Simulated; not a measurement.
# Li9S3N (Pm-3m):H_i (+1), local modes and isotope shifts

Aim: the vibrational modes that H_i brings to Li9S3N (Pm-3m) at charge +1. Model: a cell of 78 host atoms with 1 H put in, relaxed beforehand.

Calculated with an electronic-structure code; plane-wave PAW DFT, PBEsol; finite-displacement force constants among the atoms nearest to a defect, the others at rest.

## Step 1: The starting structure

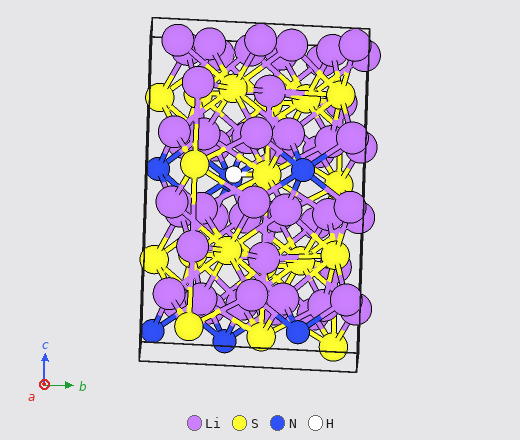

Start, viewed slightly off an axis; lithium purple, sulfur yellow, nitrogen blue, hydrogen white.

The cell holds 79 atoms: 54 Li, 18 S, 6 N and 1 H. Cell: a = 12.197 Å, b = 7.714 Å, c = 10.909 Å, α = 90.0°, β = 90.0°, γ = 108.4°. It derives from Li9S3N (space group Pm-3m). Nearest the centre at fractional (0.563, 0.782, 0.441): H79 at 1.01 Å, S69 at 1.36 Å, Li26 at 1.36 Å, Li44 at 2.30 Å, Li21 at 2.48 Å, Li24 at 2.60 Å, Li3 at 2.69 Å, N77 at 2.73 Å. The cell carries charge +1.

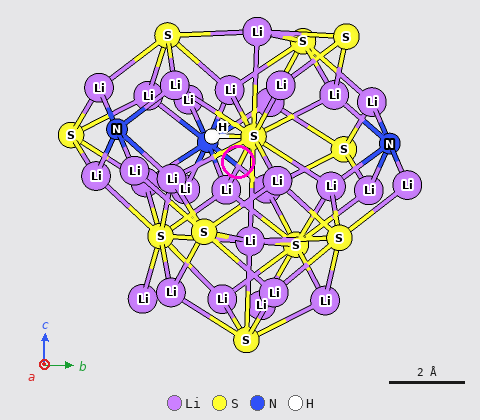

The atoms within 5 Å of the centre. A ring marks the centre wherever it is empty.

The cell's shortest repeat is 7.7 Å.

## Step 2: Vibrational modes, charge +1

Displacing only the atoms next to the defect is far cheaper than the whole cell and serves for modes that stay there; each atom costs up to six self-consistent solves.

The 14 atoms nearest to the defect's light atom are displaced in turn, the others stay at rest.

The choice cuts a shell of neighbours at 3.31 Å, so modes on the outermost atoms depend on the cut, which can also split degenerate modes.

The input, phon.qp1.n14/input.yaml:

```yaml
crystal:
  lattice:
    - [10.90945604, 5.45472802, 0.0]
    - [-5.45472802, 5.45472802, 0.0]
    - [0.0, 0.0, 10.90945604]
  atoms:
    - { symbol: Li, position: [0.00044979487, 0.21999887946, 0.39245991875] }
    - { symbol: Li, position: [0.32813064674, 0.89165234485, 0.39269386706] }
    - { symbol: Li, position: [0.67296352324, 0.53994957647, 0.384503178] }
    - { symbol: Li, position: [0.14333224266, 0.07315159962, 0.10798449308] }
    - { symbol: Li, position: [0.47723191493, 0.74200913346, 0.1073452338] }
    - { symbol: Li, position: [0.81117674131, 0.40393098738, 0.10833418872] }
    - { symbol: Li, position: [0.18977331587, 0.59486684636, 0.38889687387] }
    - { symbol: Li, position: [0.51817605466, 0.26430771885, 0.39068286108] }
    - { symbol: Li, position: [0.86527050202, 0.92638834298, 0.38188439003] }
    - { symbol: Li, position: [0.00081176078, 0.78259175629, 0.10591957457] }
    - { symbol: Li, position: [0.33391037363, 0.45148291583, 0.10645546078] }
    - { symbol: Li, position: [0.6652823202, 0.11703884138, 0.10601707389] }
    - { symbol: Li, position: [-0.00045953111, 0.21729968007, 0.10652052582] }
    - { symbol: Li, position: [0.33244635162, 0.88602277315, 0.10588177086] }
    - { symbol: Li, position: [0.66832477353, 0.55212312706, 0.10589909039] }
    - { symbol: Li, position: [0.189918409, 0.59534742527, 0.10801100195] }
    - { symbol: Li, position: [0.52218077881, 0.26502665203, 0.10820095927] }
    - { symbol: Li, position: [0.85661501941, 0.92710361353, 0.10760779333] }
    - { symbol: Li, position: [0.00314038156, 0.50293673773, 0.2462418354] }
    - { symbol: Li, position: [0.33008256774, 0.16625068136, 0.2458482959] }
    - { symbol: Li, position: [0.66730751739, 0.83465041144, 0.24182575018] }
    - { symbol: Li, position: [0.00323332667, 0.77856088946, 0.39269147573] }
    - { symbol: Li, position: [0.33219836703, 0.44685272287, 0.39241671261] }
    - { symbol: Li, position: [0.66254938169, 0.12441730483, 0.38672549877] }
    - { symbol: Li, position: [0.14268753805, 0.07276393929, 0.38892926188] }
    - { symbol: Li, position: [0.46246511953, 0.7428231975, 0.37697048717] }
    - { symbol: Li, position: [0.81637526727, 0.40239129892, 0.39092668994] }
    - { symbol: S, position: [-0.00022479245, 0.49866391518, -0.00080948511] }
    - { symbol: S, position: [0.33357702331, 0.1699570601, -0.00079039134] }
    - { symbol: S, position: [0.66662696939, 0.83439063784, -0.000788763] }
    - { symbol: S, position: [0.16683517083, 0.33430430415, 0.24913847025] }
    - { symbol: S, position: [0.49756903958, 0.00456176601, 0.24933460399] }
    - { symbol: S, position: [0.8357520059, 0.6646242983, 0.24913598951] }
    - { symbol: S, position: [0.16659979612, 0.83420715716, 0.24875226424] }
    - { symbol: S, position: [0.50300090739, 0.50822382164, 0.25276025321] }
    - { symbol: S, position: [0.83035855726, 0.16056522512, 0.25197412974] }
    - { symbol: "N", position: [-0.00035522993, 4.046253e-05, -0.0007902273] }
    - { symbol: "N", position: [0.33401505747, 0.66887099597, -0.0008028278] }
    - { symbol: "N", position: [0.6666010348, 0.33454111125, -0.00078266899] }
    - { symbol: Li, position: [-0.00043676759, 0.21732921322, 0.89192894893] }
    - { symbol: Li, position: [0.33248453368, 0.88600589934, 0.8924564059] }
    - { symbol: Li, position: [0.66830085383, 0.55212841531, 0.89255878126] }
    - { symbol: Li, position: [0.14275315451, 0.07278102948, 0.60934402264] }
    - { symbol: Li, position: [0.46188810396, 0.74248649643, 0.62213731806] }
    - { symbol: Li, position: [0.81638469745, 0.40236101804, 0.60748095793] }
    - { symbol: Li, position: [0.18990254738, 0.59538679375, 0.89039797083] }
    - { symbol: Li, position: [0.52217844379, 0.26496721624, 0.89026490185] }
    - { symbol: Li, position: [0.85664800999, 0.92716416783, 0.89076243901] }
    - { symbol: Li, position: [0.00317335934, 0.77869163279, 0.60588991182] }
    - { symbol: Li, position: [0.33208029414, 0.44652747682, 0.60566368075] }
    - { symbol: Li, position: [0.66260140869, 0.12430981998, 0.61164494498] }
    - { symbol: Li, position: [0.00045577944, 0.21985941758, 0.60609702779] }
    - { symbol: Li, position: [0.32808636657, 0.89190623337, 0.60538306961] }
    - { symbol: Li, position: [0.67295678266, 0.53973187203, 0.61402678347] }
    - { symbol: Li, position: [0.18985945865, 0.59497569813, 0.60972116893] }
    - { symbol: Li, position: [0.51815356514, 0.26416582166, 0.60764861208] }
    - { symbol: Li, position: [0.86500524821, 0.92633723533, 0.61625114256] }
    - { symbol: Li, position: [0.00308212339, 0.50279735044, 0.75213364054] }
    - { symbol: Li, position: [0.33006656456, 0.16625725793, 0.75259086834] }
    - { symbol: Li, position: [0.66734086895, 0.83475536425, 0.75669710016] }
    - { symbol: Li, position: [0.00081415072, 0.78258990372, 0.89248713091] }
    - { symbol: Li, position: [0.33387881478, 0.45150488211, 0.89188725348] }
    - { symbol: Li, position: [0.66533992455, 0.11709531115, 0.8924387914] }
    - { symbol: Li, position: [0.14333807641, 0.07315075201, 0.89043533706] }
    - { symbol: Li, position: [0.47729474743, 0.74201020811, 0.891269209] }
    - { symbol: Li, position: [0.81117617949, 0.40399611783, 0.89006744834] }
    - { symbol: S, position: [0.00244596378, 0.49969507092, 0.49927924853] }
    - { symbol: S, position: [0.33117026022, 0.16906785526, 0.49910254687] }
    - { symbol: S, position: [0.6671359017, 0.83456578959, 0.49909363113] }
    - { symbol: S, position: [0.16687019371, 0.33426673119, 0.74926162954] }
    - { symbol: S, position: [0.49760552407, 0.00460089055, 0.7490827421] }
    - { symbol: S, position: [0.83569275954, 0.66469136592, 0.7492740996] }
    - { symbol: S, position: [0.16665073123, 0.83431432775, 0.74964105295] }
    - { symbol: S, position: [0.50296709242, 0.50814788197, 0.74558989576] }
    - { symbol: S, position: [0.8304083767, 0.16065875528, 0.74650256309] }
    - { symbol: "N", position: [-0.00068188113, -0.00175478805, 0.49918853008] }
    - { symbol: "N", position: [0.33360609851, 0.6701214571, 0.49925926175] }
    - { symbol: "N", position: [0.6676275615, 0.33412708681, 0.49920557838] }
    - { symbol: H, position: [0.56876462961, 0.68339547734, 0.49994356678] }
  host:
    repeats: [1, 1, 2]
    atoms:
      - { symbol: Li, position: [0.0, 0.21696274, 0.78303726] }
      - { symbol: Li, position: [0.33333333, 0.8836294, 0.78303726] }
      # ... 37 more atoms of the perfect host
total_charge: 1
basis:
  ecutwfc: 420
  xc_grid: 2
hamiltonian:
  xc: pbesol
kpoints:
  mp_grid: { grid: [1, 1, 1] }
scf:
  occupations: { method: fermi_dirac, width: 0.01 }
  max_iter: 60
output: {}
checkpoint:
  read: "../qp1.relax_smeared.run"
  write: "../phon.qp1.n14.run"
  compress: false
  write_wavefunctions: false
  write_every: 100000
phonons:
  supercell: [1, 1, 1]
  displaced_sites: [2, 20, 22, 25, 34, 43, 49, 53, 59, 68, 73, 76, 77, 78]
```

Run with:

```
$ dft run input.yaml --threads 4 --pin off --max-ram 7536MiB --backend cpu --events-out ev --progress --plain --runs-dir out
```

Numbers of over 12 decimals in the logs are rounded to 6 here.

What it wrote:

```text
[... repeated set-up lines and file paths are left out, and long positions are rounded to six places ...]
Engine: dft, x86_64-unknown-linux-gnu
Pseudopotentials: kind: paw
Pseudopotential: Li, paw, valence charge 3, recommended cutoff 420 eV (normal), Li.paw
Pseudopotential: S, paw, valence charge 6, recommended cutoff 420 eV (normal), S.paw
Pseudopotential: N, paw, valence charge 5, recommended cutoff 420 eV (normal), N.paw
Pseudopotential: H, paw, valence charge 1, recommended cutoff 420 eV (normal), H.paw
Functional definition: PBEsol
  exchange = pbesol_x
  correlation = pbesol_c
Crystal: 79 atoms, lattice volume = 973.802 Å³
Basis set: ecut = 420 eV, 19067 PW (Γ), exchange–correlation on 180×108×150 points (8 copies of the dense FFT grid, shifted against one another)
Bands: 229, of which v1, the nominal top of the filled ones, is band 150 counted from 1 (149 counted from 0)
Symmetry: 1 space group operations
k-points: 1
Non-local potential: Li, projectors of the file, l = 0: 3, l = 1: 2, l = 2: 1
Non-local potential: S, projectors of the file, l = 0: 2, l = 1: 2, l = 2: 2
Non-local potential: N, projectors of the file, l = 0: 2, l = 1: 2, l = 2: 1
Non-local potential: H, projectors of the file, l = 0: 2, l = 1: 1
PAW form: soft (Blöchl's): semilocal exchange-correlation on the pseudo side does not see the compensation charge
PAW frozen core: S, regenerated for the run's functional, and the local potential with it (the file was generated under x = pbe(κ = 0.804, μ = 0.219515), c = pbe(β = 0.066725))
PAW frozen core: N, regenerated for the run's functional, and the local potential with it (the file was generated under x = pbe(κ = 0.804, μ = 0.219515), c = pbe(β = 0.066725))
PAW one-centre angular grid: Li, 110 points (default); XC on 64 Gauss nodes
PAW one-centre angular grid: S, 110 points (default); XC on 64 Gauss nodes
PAW one-centre angular grid: N, 110 points (default); XC on 64 Gauss nodes
PAW one-centre angular grid: H, 110 points (default); XC on 64 Gauss nodes
Initial density: read from a saved state, or passed on in memory by an earlier SCF of this step, an earlier step, the calling program or the single point that the run made first
Stability of the state it starts from, as read at its close in the unpolarized treatment: not read negative (Ritz values of 1 − χ₀K, real part plus size of imaginary part, from 1.1 to 1.4, by its mixing steps under no symmetry)
Initial wavefunctions: those read from a saved state, or passed on in memory by an earlier step or the calling program
Functional: x = pbesol(κ = 0.804, μ = 0.123457), c = pbesol(β = 0.046)
iter 1 solved again at ethr=1.00e-12 eV; its pass at ethr=3.10e-3 eV (dr2=1.35e-10 eV) is discarded
SCF iter   1: F=—  HF=-29260.002736 eV  |F-HF|=—  |Δ(HF+E_count)|=         —  Δρ=7.94e-8  dr2=7.49e-11  ethr=1.00e-12  ⟨swp⟩=2.0  Hψ=786  notcnv=0
preconditioner: auto → Resta (q_TF=auto, 2.242 Å⁻¹)  ε∞=3.6  [insulator: Δε(μ)=1.907 eV  Ē_g=10.309 eV  σ=0.010 eV  W_gap=1.00  n_scr=176 (ndim 8)  ℏωp=16.5 eV  f_vac=0.000  D(μ)=0.00/eV (n_scr^D=0)  ε∞_Penn≈3.6]
SCF iter   2: F=-29260.002736 eV  HF=-29260.002736 eV  |F-HF|=3.64e-12  |Δ(HF+E_count)|=  1.46e-11  Δρ=4.39e-8  dr2=2.55e-11  ethr=1.00e-12  ⟨swp⟩=2.0  Hψ=612  notcnv=0
SCF 1 converged in 2 iterations: F = -29260.002736 eV  dr2 = 2.55e-11
[...]
SCF 2 converged in 7 iterations: F = -29260.002723 eV  dr2 = 8.17e-13
[...]
SCF 3 converged in 10 iterations: F = -29260.002724 eV  dr2 = 1.64e-16
[...]
SCF 4 converged in 7 iterations: F = -29260.002724 eV  dr2 = 1.01e-12
[...]
SCF 5 converged in 10 iterations: F = -29260.002723 eV  dr2 = 1.38e-16
[...]
SCF 6 converged in 7 iterations: F = -29260.002727 eV  dr2 = 7.89e-13
[...]
SCF 7 converged in 10 iterations: F = -29260.002722 eV  dr2 = 1.46e-16
[...]
SCF 8 converged in 7 iterations: F = -29260.002723 eV  dr2 = 8.13e-13
[...]
SCF 9 converged in 10 iterations: F = -29260.002725 eV  dr2 = 1.37e-16
[...]
SCF 10 converged in 7 iterations: F = -29260.002723 eV  dr2 = 9.99e-13
[...]
SCF 11 converged in 10 iterations: F = -29260.002724 eV  dr2 = 1.56e-16
[...]
SCF 12 converged in 7 iterations: F = -29260.002724 eV  dr2 = 9.58e-13
[...]
SCF 13 converged in 10 iterations: F = -29260.002724 eV  dr2 = 1.44e-16
[...]
SCF 14 converged in 7 iterations: F = -29260.002709 eV  dr2 = 1.05e-12
[...]
SCF 81 converged in 10 iterations: F = -29260.002721 eV  dr2 = 1.55e-16
[...]
SCF 82 converged in 7 iterations: F = -29260.002722 eV  dr2 = 9.09e-13
[...]
SCF 83 converged in 10 iterations: F = -29260.002726 eV  dr2 = 1.49e-16
[...]
SCF 84 converged in 7 iterations: F = -29260.002724 eV  dr2 = 1.16e-12
[...]
SCF 85 converged in 10 iterations: F = -29260.002726 eV  dr2 = 1.49e-16
SCF converged after 2 iterations
Free energy (F): -29260.002736 eV
Harris-Foulkes:  -29260.002736 eV  (|F-HF|=3.64e-12)
Internal energy: -29260.002736 eV  (E = F + TS)
E sigma→0 (E₀):  -29260.002736 eV
Fermi energy:    4.755296 eV
--- Per-component energies (eV) ---
  E_band       = -4450.450768
  E_kinetic    = 3955.495086
  E_local      = -9564.978955  (includes V_loc(G=0)·N_el)
  E_nonlocal   = -1001.489555
  E_hartree    = 2913.112607
  E_xc         = -2704.057713
  E_vxc        = -2830.525852  (∫ρ·V_xc dr)
  E_paw        = -12308.687962  (= ΣΔE_a)
  E_vpaw       = -835.177275  (= ΣTr[D̂ρ^β])
  E_aug_tail   = 0.000561  (compensation charges beyond the density's cutoff)
  E_ewald      = -10550.680485
  E_core_change = 1.283680  (= ΣΔE_core)
  E_smearing   = -0.000000  (= −TS)
  E_closure    = -0.000000  (closes the sum)
  E_deformation_potential = 14.075300  (in the stress; not in F)
  Σ components = -29260.002736   (vs F -29260.002736, Δ=0.00e0)
--- Forces (eV/Å), atoms counted from 1 ---
  atom   1  Li     0.00010026     0.00017316    -0.00070027
  atom   2  Li    -0.00013589    -0.00021906    -0.00023540
  atom   3  Li     0.00048599    -0.00079697    -0.00035465
  [... 17 atoms left out ...]
  atom  21  Li    -0.00039660     0.00020376     0.00011708
  [... 2 atoms left out ...]
  atom  24  Li     0.00001872    -0.00015965    -0.00069145
  [... 1 atom left out ...]
  atom  26  Li     0.00066617     0.00088574    -0.00051987
  [... 5 atoms left out ...]
  atom  32  S     -0.00060823    -0.00001274     0.00029129
  [... 2 atoms left out ...]
  atom  35  S      0.00023458    -0.00012933    -0.00001193
  [... 8 atoms left out ...]
  atom  44  Li     0.00172001     0.00208398    -0.00108403
  [... 24 atoms left out ...]
  atom  69  S      0.00016879     0.00479902     0.00051038
  [... 7 atoms left out ...]
  atom  77  N     -0.00051495    -0.00081652    -0.00032903
  [... 1 atom left out ...]
  atom  79  H     -0.00070599    -0.00508612    -0.00042668
  max |Σ_I F_I| component: 6.34e-6 eV/Å
--- Band table (eV) ---
  k-point 0: bands = ["-41.5666", "-41.5647", "-41.4867", "-41.4863", [... 221 left out ...] "11.8484", "11.9021", "11.9261", "11.9319"]
--- Phonons: 84 displaced members + reference (amplitude 0.0025 Å, Σ member SCF iterations 727) ---
  symmetry images taken by strict's conditions (phonons.symmetry_images: auto; settled by no image being taken that strict refuses)
  force constants formed among 14 of 79 sites (Li 2, Li 20, Li 22, Li 25, S 34, Li 43, Li 49, Li 53, Li 59, S 68, S 73, N 76, N 77, H 78); the other 65 at rest. The modes move the named sites alone.
  the frequencies, the zero-point energy and the sums are of the block with the acoustic sum rule laid on its rows. Row sums over every site: 9.9e-5 eV/Å² at the most
  transpose residual: 1.1e-4 eV/Å²
  largest component of a force at the reference: 5.1e-3 eV/Å on a named site, 1.3e-3 eV/Å on a site at rest
  frequencies among the named sites at Γ of the cell (cm⁻¹): 123.34 132.04 153.56 169.70 175.75 175.85 185.39 190.68 208.69 211.96 237.24 239.68 245.08 249.40 256.36 263.16 275.46 285.03 293.86 299.21 310.68 343.44 355.85 361.41 378.28 383.43 388.08 402.54 [...]
  unstable modes among the named sites: 0
  frequencies as built, with no sum rule (cm⁻¹): 123.35 132.04 153.56 169.70 175.75 175.85 185.39 190.68 208.69 211.96 237.23 239.68 245.08 249.40 256.36 263.16 275.46 285.03 293.86 299.21 310.68 343.44 355.85 361.41 378.28 383.43 388.08 402.54 403.35 414.88 [...]
  zero-point energy: 0.985873 eV/cell   skipped modes (ω ≤ 0): 0
  not written: the harmonic force-constant file, the file of eigenvectors (these modes' are written with the force constants), the density of states and the dispersion, which are of every site
```

The job ended after 4.5 min (4 threads of Intel Xeon Platinum 8488C (Sapphire Rapids), shared host; peak memory 1.2 GiB; 16 min of CPU time).

Reading the cycles: dr2 is the Hartree energy of the density residual (eV), the measure of convergence; HF is the Harris–Foulkes estimate of the energy, which meets the free energy F at convergence.

Frequencies (cm⁻¹): 123, 132, 154, 170, 176, 176, 185, 191, 209, 212, 237, 240, 245, 249, 256, 263, 275, 285, 294, 299, 311, 343, 356, 361, 378, 383, 388, 403, 403, 415, 439, 446, 455, 456, 472, 492, 495, 518, 528, 607, 621, 2261.

The highest modes, neighbours within 0.3 cm⁻¹ together, with the atoms that hold the largest share of the mass-weighted motion:

```csv
mode (cm⁻¹),modes,mostly on,share
2261,1,H79,0.97
621,1,H79,0.72
607,1,H79,0.70
528,1,4 Li atoms,0.80
518,1,2 Li atoms,0.63
495,1,4 Li atoms,0.83
492,1,6 Li atoms,0.85
472,1,4 Li atoms,0.88
456,1,5 Li atoms,0.55
455,1,N77 and 5 Li,0.95
446,1,6 Li atoms,0.60
439,1,6 Li atoms,0.65
```

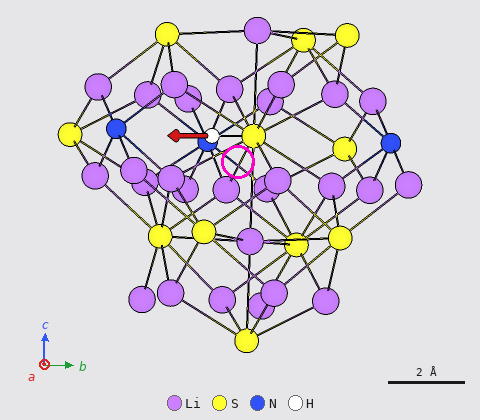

Displacements in the mode at 2261 cm⁻¹; arrows are exaggerated. A ring marks the centre wherever it is empty.

The same force constants with one atom's mass changed (harmonic; one of equivalent atoms and modes; a selection: the three modes with most weight on each atom were tried, and rows pass where the shift fits the atom's share). 0.113 u is the muon, whose zero-point motion makes the harmonic value poor.

```csv
atom,mass (u),new mass (u),mode (cm⁻¹),with the new mass (cm⁻¹),old over new
H79,1.008,0.113,2261,6645,0.340
H79,1.008,2.014,2261,1625,1.391
H79,1.008,2.014,621,539,1.153
H79,1.008,2.014,607,508,1.193
H79,1.008,3.016,2261,1348,1.677
Li44,6.940,6.015,528,542,0.974
Li44,6.940,6.015,495,505,0.980
Li44,6.940,6.015,154,156,0.981
S69,32.060,33.968,170,166,1.024
S69,32.060,33.968,132,129,1.026
S69,32.060,33.968,123,121,1.022
```

## Step 3: Fewer atoms displaced

How many atoms must move for the mode to settle, and what does each cost?

The input phon.qp1.n1/input.yaml has the atoms of phon.qp1.n14/input.yaml; these sections differ:

```yaml
checkpoint:
  read: "../qp1.relax_smeared.run"
  write: "../phon.qp1.n1.run"
  compress: false
  write_wavefunctions: false
  write_every: 100000
phonons:
  supercell: [1, 1, 1]
  displaced_sites: [78]
```

What it wrote:

```text
[...]
Crystal: 79 atoms, lattice volume = 973.802 Å³
Basis set: ecut = 420 eV, 19067 PW (Γ), exchange–correlation on 180×108×150 points (8 copies of the dense FFT grid, shifted against one another)
Bands: 229, of which v1, the nominal top of the filled ones, is band 150 counted from 1 (149 counted from 0)
Symmetry: 1 space group operations
k-points: 1
[...]
--- Band table (eV) ---
[...]
force constants formed among 1 of 79 sites (H 78); the other 78 at rest. The modes move the named sites alone.
[...]
transpose residual: 9.6e-5 eV/Å²
[...]
frequencies among the named sites at Γ of the cell (cm⁻¹): 538.31 555.28 2224.59
  unstable modes among the named sites: 0
  frequencies as built, with no sum rule (cm⁻¹): 538.30 555.29 2224.58
  zero-point energy: 0.205701 eV/cell   skipped modes (ω ≤ 0): 0
[...]
[key lines of the parts left out:]
SCF converged after 2 iterations
Free energy (F): -29260.002736 eV
Fermi energy:    4.755296 eV
```

Elapsed: 22 s, on 4 threads; peak memory 1.2 GiB.

The three highest modes against the number of displaced atoms:

| atoms | modes (cm⁻¹) | time |
| --- | --- | --- |
| 1 | 2225, 555, 538 | 22 s |
| 2 | 2260, 558, 539 | 41 s |
| 4 | 2261, 606, 597 | 78 s |
| 8 | 2261, 618, 603 | 2.6 min |
| 14 | 2261, 621, 607 | 4.5 min |

## Step 4: Results

```
atoms displaced      : 14
highest modes        : 2261, 621, 607, 528 cm⁻¹
highest mode lies on : H79, share 0.97
```

In words: The highest mode among the displaced atoms lies at 2261 cm⁻¹, with a share of 0.97 on H79. More than 3 % above the host's highest zone-centre mode (586 cm⁻¹, from a linear-response run of the host's unit cell, which may be at another functional or a lower cutoff, so it is good to some per cent) lie 2261 cm⁻¹ (H79), 621 cm⁻¹ (H79), 607 cm⁻¹ (H79). A mode above the host's spectrum can't spread into the crystal, and holding atoms can only lower the highest mode, so that one is local unless the host has higher modes off the zone centre. In the relaxed cell the nearest neighbours of H79 are S69 at 1.38 Å, Li44 at 2.01 Å and Li26 at 2.02 Å. Deuterium moves the 2261 cm⁻¹ mode to 1625 cm⁻¹, a ratio of 1.391 against √2 = 1.414 for a hydrogen on a fixed wall. These values are harmonic: anharmonicity lowers a free stretch of hydrogen by some per cent, and for hydrogen in a short hydrogen bond or a bridge it is much larger. The highest mode is within 1 % of its last value from 2 atoms on, at 41 s against 4.5 min. Limits: harmonic modes at zero temperature, the far atoms held, one cell of 79 atoms sampled at the zone centre, and PBEsol's own bond lengths, which move frequencies by a few per cent.

[Logs are printed without paths, hosts, clocks, repeated set-up lines and the standing remarks that a program may print on its own settings, such as how far it seeks lower states.]

[Hosts, paths, dates, database ids (printed as entryN), source tags and the programs' standing remarks are cut or masked in the printed files.]

[For some hosts the program warned that the k-mesh of the response run may be too coarse for force constants and the static dielectric constant; such warnings are not shown here.]
